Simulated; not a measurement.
## CH₆NSi (charge +1): single-point calculation

System: CH₆NSi, charge +1.
Method: RKS r2SCAN-D4/def2-TZVPP.

The geometry comes from this level: PBE0-D4/def2-TZVP.

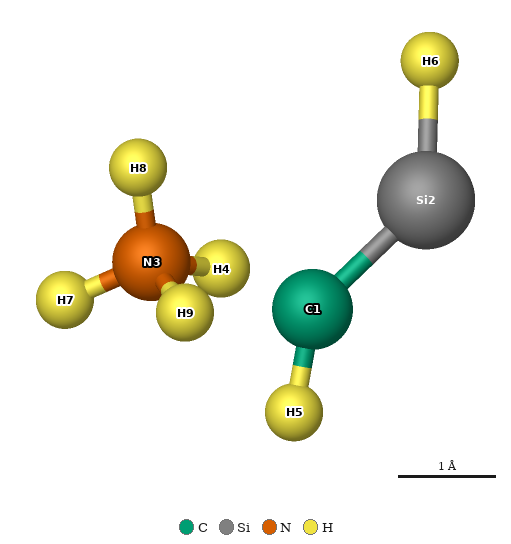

*The structure (ball-and-stick view, seen at a tilt; atoms are numbered from 1 in the order of the input).*

The input:
```yaml
crystal:
  periodic: [false, false, false]
  atoms:
    - {symbol: C, position_ang: [-0.355814, 1.038052, -0.575058]}
    - {symbol: Si, position_ang: [-0.378293, 2.303329, 0.460830]}
    - {symbol: N, position_ang: [0.665495, -1.343393, 0.640562]}
    - {symbol: H, position_ang: [0.309689, -0.362458, 0.307226]}
    - {symbol: H, position_ang: [-0.119679, 0.757841, -1.593479]}
    - {symbol: H, position_ang: [-1.133572, 2.652281, 1.682764]}
    - {symbol: H, position_ang: [0.169802, -2.076891, 0.134144]}
    - {symbol: H, position_ang: [0.496217, -1.457817, 1.639487]}
    - {symbol: H, position_ang: [1.665244, -1.425975, 0.457457]}
basis:
  gaussian: {orbitals: def2-TZVPP}
total_charge: 1
hamiltonian: {xc: r2scan, dispersion: d4}
```

Hardware: 2 threads of Arm Neoverse V2, 23 GiB of memory available, shared host.

Launch command:
```bash
dft run in.yaml --threads 2 --pin off --events-out ev --progress --plain --max-ram 4352MiB
```

Output:
```
Functional definition: r2SCAN
  name "r2SCAN"
  cite "Furness, Kaplan, Ning, Perdew & Sun, J. Phys. Chem. Lett. 11, 8208 (2020) doi:10.1021/acs.jpclett.0c02405"
  cite "Furness, Kaplan, Ning, Perdew & Sun, J. Phys. Chem. Lett. 11, 9248 (2020) doi:10.1021/acs.jpclett.0c03077"
  parent r2scan
  parameter k0 = 0.174
  parameter k1 = 0.065
  parameter a1 = 4.9479
  exchange = r2scan_x(k0 = k0, k1 = k1, a1 = a1)
  correlation = r2scan_c
977 factors; their error is unknown
mean field evaluation 1: about -10459.3981 eV, gradient 1.2e2 eV
mean field evaluation 2: about -10362.4885 eV, gradient 1.8e2 eV
mean field evaluation 4: about -10477.2934 eV, gradient 6.2e1 eV
mean field evaluation 8: about -10490.9588 eV, gradient 5.8e-1 eV
mean field evaluation 16: about -10490.9368 eV, gradient 6.1e-4 eV
mean field -10490.93679257 eV, -385.5348161145 hartree, gradient 5.1e-5 eV, S^2 0.000000; 0 other end points of the search recorded, 0 dependent functions left out
reference -10490.93680398 eV, -385.5348165338 hartree; 16, 16 occupied and 172, 172 virtual orbitals, 977 factors
Total energy: -10490.96441942 eV, -385.5358313824 hartree
```

Results in brief:

```csv
quantity,value
outcome,converged
total energy,−10490.9644 eV
mean-field energy,−10490.9368 eV
dispersion energy,−0.0276 eV
SCF solution under orbital rotations,stable
wall time,3.7 s (CPU time 6.8 s)
peak memory,0.19 GiB
```
